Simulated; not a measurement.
# Where Al_i (8-fold void) puts its levels in the gap of Al2O3 (R-3c)

Charge states of Al_i (8-fold void) in Al2O3 (R-3c), set against the band edges. Model: a cell of 80 host atoms with 1 Al put in.

Program: an electronic-structure code. Level of theory: place-levels on PBEsol runs: charge-transition levels and formation energies with image-charge correction and potential alignment at the atomic sites; PAW set soft_1. Results are calculated unless marked as measured.

Experimental background.

For Al2O3, alpha (corundum) (high-purity reference sample), “Multi-petahertz electron interference in Cr:Al2O3 solid-state material” (2018, pmc:5906618) quotes earlier work: band gap (optical band gap of host from absorption) 8.7 eV [literature value quoted for a high-purity sample; optical absorption edge, temperature …].

This is a report of a sequence of runs, with most program output left out.

## 1. The structure

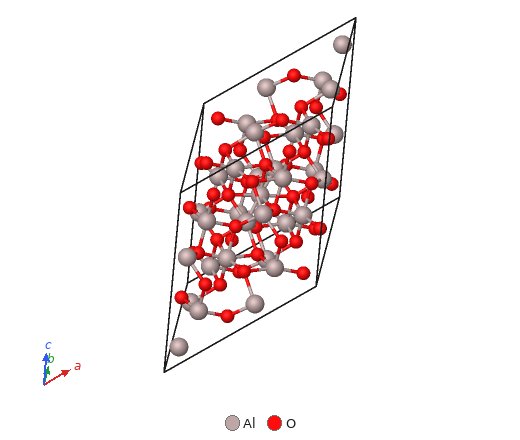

The starting structure, seen slightly off an axis (aluminium light grey, oxygen red). Bonds to atoms that aren't drawn are left out.

The cell holds 81 atoms: 33 Al and 48 O. Cell: a = 10.278 Å, b = 10.278 Å, c = 10.278 Å, α = 55.3°, β = 55.3°, γ = 55.3°. It derives from Al2O3 (space group R-3c). Nearest the centre at fractional (0.495, 0.496, 0.009): Al81 at 0.00 Å, Al63 at 1.93 Å, Al12 at 1.93 Å, O47 at 1.93 Å, O10 at 1.93 Å, O59 at 1.98 Å, O28 at 1.98 Å, O75 at 2.04 Å.

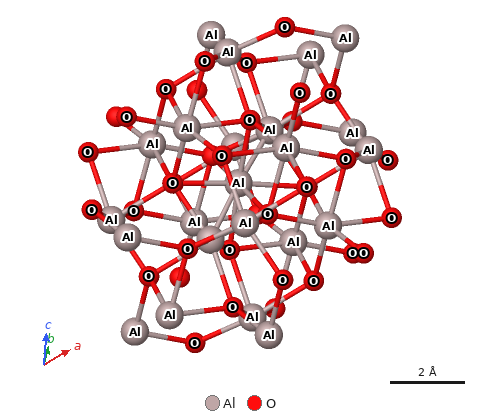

The atoms within 5 Å of the centre.

Coordinates:

Known beforehand: the electronic dielectric constant, (3.29, 3.29, 3.26), and the static one, (9.66, 9.66, 11.75), from a response run on this crystal (DFPT, PBEsol) at that run's own cell.

The cell's shortest repeat is 9.5 Å.

## 2. What was run first

Levels follow from differences of total energies between charge states, each relaxed by itself.

Each atom starts 0.05 Å or so off its site in a random direction. Forces are taken at one point at (¼, ¼, ¼). The cell holds 1 electron fewer than the neutral one, with a uniform background that keeps it neutral on the whole.

The sampling was tested on the host first: at the k-points planned (1x1x1 shifted 0.25 0.25 0.25) its energy lies 0.004 eV an atom from the dense-mesh value, under the bound of 0.02 eV set for this test; that bounds the host's error, not the defect's.

One of the inputs; charge, spin and start change from state to state.

Contents of qp1.relax/input.yaml:

```yaml
crystal:
  lattice:
    - [2.38665266, 1.37793456, 4.33762254]
    - [-2.38665266, 1.37793456, 4.33762254]
    - [0.0, -2.75586912, 4.33762254]
  atoms:
    - { symbol: Al, position: [0.6479532, 0.6479532, 0.6479532] }
    - { symbol: Al, position: [0.8520468, 0.8520468, 0.8520468] }
    - { symbol: Al, position: [0.1479532, 0.1479532, 0.1479532] }
    - { symbol: Al, position: [0.3520468, 0.3520468, 0.3520468] }
    - { symbol: O, position: [0.44416831, 0.05583169, 0.75] }
    - { symbol: O, position: [0.94416831, 0.25, 0.55583169] }
    - { symbol: O, position: [0.05583169, 0.75, 0.44416831] }
    - { symbol: O, position: [0.75, 0.44416831, 0.05583169] }
    - { symbol: O, position: [0.25, 0.55583169, 0.94416831] }
    - { symbol: O, position: [0.55583169, 0.94416831, 0.25] }
  supercell: [2, 2, 2]
  defects:
    - { interstitial: { symbol: Al, position: [0.494839, 0.495925, 0.009237] } }
total_charge: 1
basis:
  ecutwfc: 420
  xc_grid: 2
hamiltonian:
  xc: pbesol
  pseudopotentials: { kind: paw, paw: { folder: soft_1 }, xc_functional: pbe }
kpoints:
  mp_grid: { grid: [1, 1, 1], shift: [0.25, 0.25, 0.25] }
scf:
  occupations: { method: fixed }
  max_iter: 100
output:
  forces: true
  charged_corrections: { epsilon: [3.29, 3.29, 3.26], static_epsilon: [9.66, 9.66, 11.75] }
relax:
  f_tol: 0.02
  max_steps: 80
  random_displacement: { amplitude: 0.05, seed: 5294 }
checkpoint:
  write: "../qp1.relax.run"
  compress: false
  write_wavefunctions: true
  write_every: 100000
```

Started as:

```
dft run input.yaml --threads 4 --pin off --max-ram 7536MiB --backend cpu --events-out ev --progress --plain --runs-dir out
```

Defect states can disperse in a cell of this size, so the energy is taken again at a 2×2×2 shifted mesh, on the relaxed structure.

The run of this state that the levels use, under PBEsol:

Contents of qp1.point/input.yaml:

```yaml
crystal:
  checkpoint: "../qp1.relax.run"
  host: checkpoint
total_charge: 1
basis:
  ecutwfc: 420
  xc_grid: 2
hamiltonian:
  xc: pbesol
  pseudopotentials: { kind: paw, paw: { folder: soft_1 }, xc_functional: pbe }
kpoints:
  mp_grid: { grid: [2, 2, 2], shift: [0.5, 0.5, 0.5] }
scf:
  occupations: { method: fermi_dirac, width: 0.01 }
  max_iter: 100
output:
  forces: true
  eigenvalues: true
  charged_corrections:
    epsilon: [3.29, 3.29, 3.26]
    static_epsilon: [9.66, 9.66, 11.75]
    defect_position: [0.494839, 0.495925, 0.009237]
  eigenstates: { localisation: true }
  populations: true
  band_densities: [{ bands: [v1, v1] }, { bands: [c1, c1] }]
  write_density: true
  write_potential: true
  volumetric_format: npy
checkpoint:
  read: "../qp1.relax.run"
  write: "../qp1.point.run"
  compress: false
  write_wavefunctions: false
  write_every: 100000
```

Relaxations under PBEsol at one point at (¼, ¼, ¼); times on 4 threads of Arm Neoverse V1, shared host:

```csv
charge,moment (μB),occupations,outcome,steps,largest displacement against the far atoms (Å),time
0,1,fixed,converged,17,0.47,4.4 min
+1,0,fixed,converged,7,0.40,58 s
+2,1,fixed,converged,6,0.40,98 s
+3,0,fixed,converged,5,0.39,43 s
```

Single points under PBEsol at a 2×2×2 shifted mesh; times on 4 threads of Arm Neoverse V1, shared host:

```csv
charge,moment (μB),occupations,outcome,time
0,1,fermi-dirac,converged,2.2 min
+1,0,fermi-dirac,converged,71 s
+2,1,fermi-dirac,converged,2.2 min
+3,0,fermi-dirac,converged,71 s
```

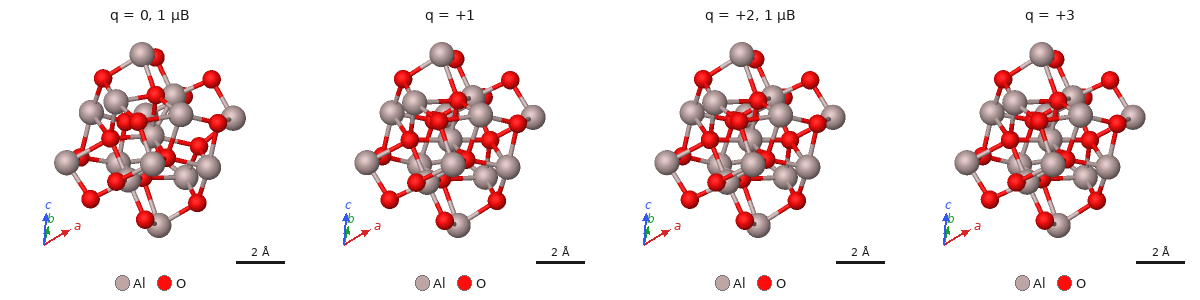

The structures near the centre after relaxation with PBEsol, by charge.

Distances (Å) from Al81 to the nearest atoms after relaxation with PBEsol:

```csv
charge,moment (μB),1.,2.,3.,4.,5.,6.
0,1,O 1.94,O 1.95,O 1.95,O 2.13,O 2.14,O 2.16
+1,0,O 1.87,O 1.87,O 1.87,O 1.87,O 1.87,O 1.87
+2,1,O 1.87,O 1.87,O 1.87,O 1.87,O 1.87,O 1.87
+3,0,O 1.87,O 1.87,O 1.87,O 1.87,O 1.87,O 1.87
```

## 3. Levels against the band edges, PBEsol

A charged cell interacts with its images and the background, and its potential has another zero than the host's. place-levels removes the first by a point-charge model, screened by the static dielectric constant since the ions have relaxed around the charge, and the second by comparing potentials at atoms far from the defect.

The host is a run of the defect-free crystal in the same cutoffs, grids and k-points, so that basis and sampling errors cancel in part in the differences. The host is run in a cell of 10 atoms on a matching mesh. Its band edges are searched through the zone by a band path, so the gap is smaller than, or equal to, that on the mesh. Chemical potentials are energies per atom of Al (fcc), run with the same functional and cutoff.

Contents of levels.point.yaml:

```yaml
host:
  run: host.point.run
states: [q0_M1.point.run, qp1.point.run, qp2_M1.point.run, qp3.point.run]
geometry_from:
  q0_M1.point.run: q0_M1.relax.run
  qp1.point.run: qp1.relax.run
  qp2_M1.point.run: qp2_M1.relax.run
  qp3.point.run: qp3.relax.run
  host.point.run: host.relax.run
chemical_potentials:
  Al:
    energy: -524.554572
    dataset: <sha256 of the dataset>
epsilon: [3.29, 3.29, 3.26]
static_epsilon: [9.66, 9.66, 11.75]
vertical:
  - { from: qp1.point.run, to: qp1.point_neutral.run }
  - { from: qp2_M1.point.run, to: qp2_M1.point_neutral.run }
  - { from: qp3.point.run, to: qp3.point_neutral.run }
```

Started as:

```
dft place-levels levels.point.yaml -- --threads 4 --pin off --max-ram 7536MiB
```

Elapsed: 0.45 s, on 4 threads of Arm Neoverse V1, shared host.

Levels between the charges placed, in eV above the valence top:

```csv
,gap (eV),(+3/+2),(+2/+1),(+1/0)
PBEsol,6.04,5.86,6.05,5.49
```

Corrections by state:

```csv
charge,moment (μB),image terms and alignment (eV),band filling (eV),ε used,"over the lowest of its charge, as the program ranks them, band filling apart (eV)"
+3,0.0,2.570,-,"principal values (9.66, 9.66, 11.75)",0.000
+2,1.0,1.383,-,"principal values (9.66, 9.66, 11.75)",0.000
+1,0.0,0.533,-0.146,"principal values (9.66, 9.66, 11.75)",0.000
0,1.0,0.000,-,-,0.000
```

The charged structures listed were also run neutral, and place-levels reads from each pair, by the potential or the spins, how wide the charge is by which they differ; that can be the carrier of either run.

```csv
charge,rms radius (Å),spread where it is widest against the cell (Å),wide from (Å),reading
+3,5.1,2.94,1.36,wide
+2,5.4,3.11,1.36,wide
+1,6.5,3.75,1.36,wide
```

The neutral runs of these pairs need not share the spin of the lowest neutral state, and very wide values only mean spread over the cell.

From the program's caveats on the states, each cut to its opening words:

- charge +3: it parts from the run at its places by a charge that spreads by about 2.9 Å along one vector (1.4 Å or more is wide), by its potential at epsilon [3.29, 3.29, [...]
- charge +3: its displacements don't fall off away from the defect: farther atoms stand 0.031 Å off the host's places
- charge +2 (1 μB): it parts from the run at its places by a charge that spreads by about 3.1 Å along one vector (1.4 Å or more is wide), by its potential at epsilon [3.29, 3.29, [...]
- charge +2 (1 μB): its displacements don't fall off away from the defect: farther atoms stand 0.03 Å off the host's places
- charge +2 (1 μB): its moments are held at its close (magnetization.spin_locking), by a field of 0.418 eV a Bohr magneton, and its energy and levels are of the state that this [...]
- charge +1: it parts from the run at its places by a charge that spreads by about 3.7 Å along one vector (1.4 Å or more is wide), by its potential at epsilon [3.29, 3.29, [...]
- charge +1: a band-filling correction moves a carrier to the host's band edge, which changes its energy by -0.146 eV
- charge +1: its displacements don't fall off away from the defect: farther atoms stand 0.029 Å off the host's places
- charge 0 (1 μB): its alignment with the host at atomic sites is doubtful: the mean over the far sites moves by -0.0677 eV from their farther parts to their nearer, more than [...]
- charge 0 (1 μB): its displacements don't fall off away from the defect: farther atoms stand 0.023 Å off the host's places
- charge 0 (1 μB): its moments are held at its close (magnetization.spin_locking), by a field of 0.365 eV a Bohr magneton, and its energy and levels are of the state that this [...]

Chemical potentials of the elements' reference phases, run alike. Formation energies (elemental references), with the Fermi level at the valence top and at the conduction bottom (gap 6.04 eV):

```csv
charge,at valence top (eV),at conduction bottom (eV),correction included (eV)
+3,-5.68,12.43,2.57
+2,0.18,12.25,1.38
+1,6.23,12.27,0.39
0,11.72,11.72,0.00
```

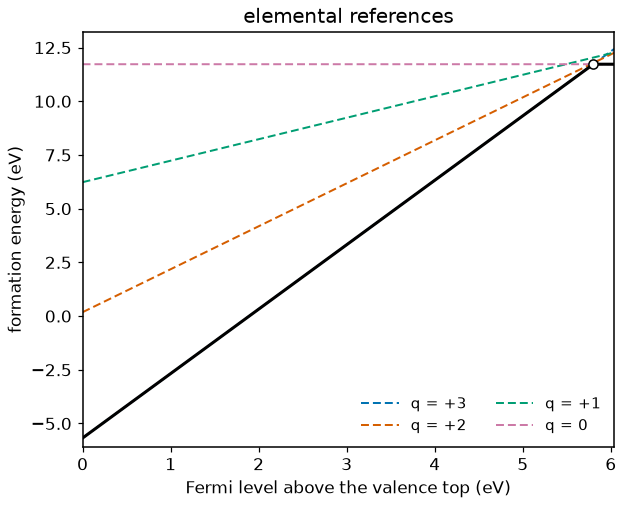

Formation energy against Fermi level; the thick line follows the lowest charge state and circles mark the transition levels.

Charge transition levels, in eV, zero at the valence-band top of the host:

```csv
,conduction bottom,valence top
Al_i (8-fold void),6.04,0.00
```

```csv
,level,energy (eV)
Al_i (8-fold void),(+3/0),5.80
```

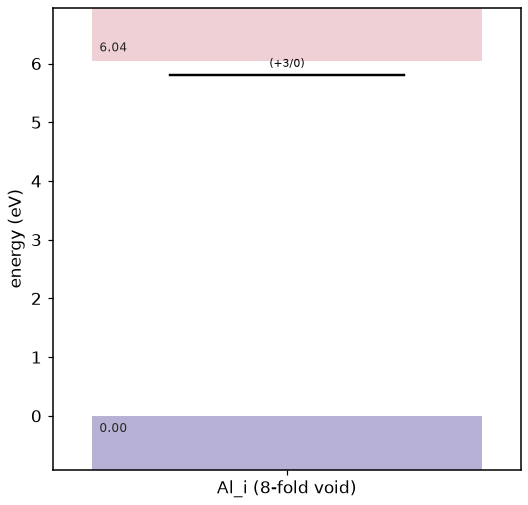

Charge transition levels. Shaded: valence and conduction bands.

## 4. The same at the relaxations' own k-points

The relaxations' own energies give the levels at their sampling, for comparison.

Contents of levels.relax_mesh.yaml:

```yaml
host:
  run: host.relax.run
states: [q0_M1.relax.run, qp1.relax.run, qp2_M1.relax.run, qp3.relax.run]
chemical_potentials:
  Al:
    energy: -524.554572
    dataset: <sha256 of the dataset>
```

Started as:

```
dft place-levels levels.relax_mesh.yaml -- --threads 4 --pin off --max-ram 7536MiB
```

Run time: 0.12 s. Hardware: 4 threads.

Levels between neighbouring charges, in eV above the valence top:

```csv
,gap (eV),(+3/+2),(+2/+1),(+1/0)
"one point at (¼, ¼, ¼)",6.04,5.22,5.53,5.88
a 2×2×2 shifted mesh,6.04,5.86,6.05,5.49
```

Going from one point at (¼, ¼, ¼) to a 2×2×2 shifted mesh moves the levels that carry no band-filling term by up to 0.64 eV and formation energies against the elements by up to 1.15 eV; band-filling terms, which differ between samplings, are in these energies.

## 5. Outcome

* gap of the host: 6.04 eV (PBEsol)
* level (plus 3/plus 2): 5.86 eV above the valence top, not a change between lowest states
* level (plus 2/plus 1): 6.05 eV above the valence top, past the conduction bottom, not a change between lowest states (6.20 eV above the valence top without the band-filling term)
* level (plus 1/0): 5.49 eV above the valence top, not a change between lowest states (5.35 eV above the valence top without the band-filling term)
* level (plus 3/0): 5.80 eV above the valence top
* lowest of the charges placed, just above the valence top (0.02 eV): +3
* lowest of the charges placed, just below the conduction bottom (0.02 eV): 0
* lowest formation energy at mid-gap of the charges run, elemental references: 3.38 eV

In words: Of the charges placed (0, +1, +2 and +3), the lowest changes at 5.80 eV (+3/0) above the valence top, in a gap of 6.04 eV. (+3/0) lies nearer to a band edge than the share of the finite-size correction in it (0.86 eV), and that correction holds for a localised charge alone. (+3/0) passes over charge +1 and +2, which lies 0.31 and 0.06 eV above the two there; a lower structure or spin state of it, if missed, would change that. Charges above +3 and below 0 were not placed, so these runs say nothing of levels that involve them. States placed: +3 at 0 μB; +2 at 1 μB; +1 at 0 μB; 0 at 1 μB. Other spin states or structures, where not listed, weren't placed. The program finds carriers beyond a band edge of the host and adds a band-filling term at charge +1 (-0.15 eV); steps to such a charge show no bound level, and a defect level inside a band would be read the same way. Corrections reach 2.6 eV, so the cell is small for these charges and their levels are rough. Going from one point at (¼, ¼, ¼) to a 2×2×2 shifted mesh moves the levels that carry no band-filling term by up to 0.64 eV and formation energies against the elements by up to 1.15 eV; band-filling terms, which differ between samplings, are in these energies. The program doubts the alignment of potentials for at least one state, a sign that the cell is small. What this leaves open: PBEsol makes the gap too small and tends to spread out bound carriers; where a gas molecule sets a chemical potential or the host's formation energy, its binding is uncorrected; force components of up to 0.20 eV/Å remain in a run at the final settings.

Calculation against experiment:

```
                                                                                                 quantity  measured           PBEsol
band gap (least gap of the host; the measured gap is an optical one, which needn't be the least gap) (eV)       8.7  6.04 (-2.66 eV)
```

Measured values from pmc:5906618 (2018).

Verdict: The band gap is off by -2.66 eV: a clear miss. Local and semilocal functionals usually give gaps below the measured ones. An optical gap can lie under the band gap by the exciton's binding. Zero-point and thermal motion shift the measured gap.

[Logs are printed without paths, hosts, clocks, repeated set-up lines and the standing remarks that a program may print on its own settings, such as how far it seeks lower states.]

[Hosts, paths, dates, database ids (printed as entryN), source tags and the programs' standing remarks are cut or masked in the printed files.]

[Where a table of states has a column of steps, it counts the stored structures, which are thinned; the runs took as many ionic steps or more.]

[A defect's name tells the site on which it was built; relaxed atoms can leave that site.]

[For some hosts the program warned that the k-mesh of the response run may be too coarse for force constants and the static dielectric constant; such warnings are not shown here.]
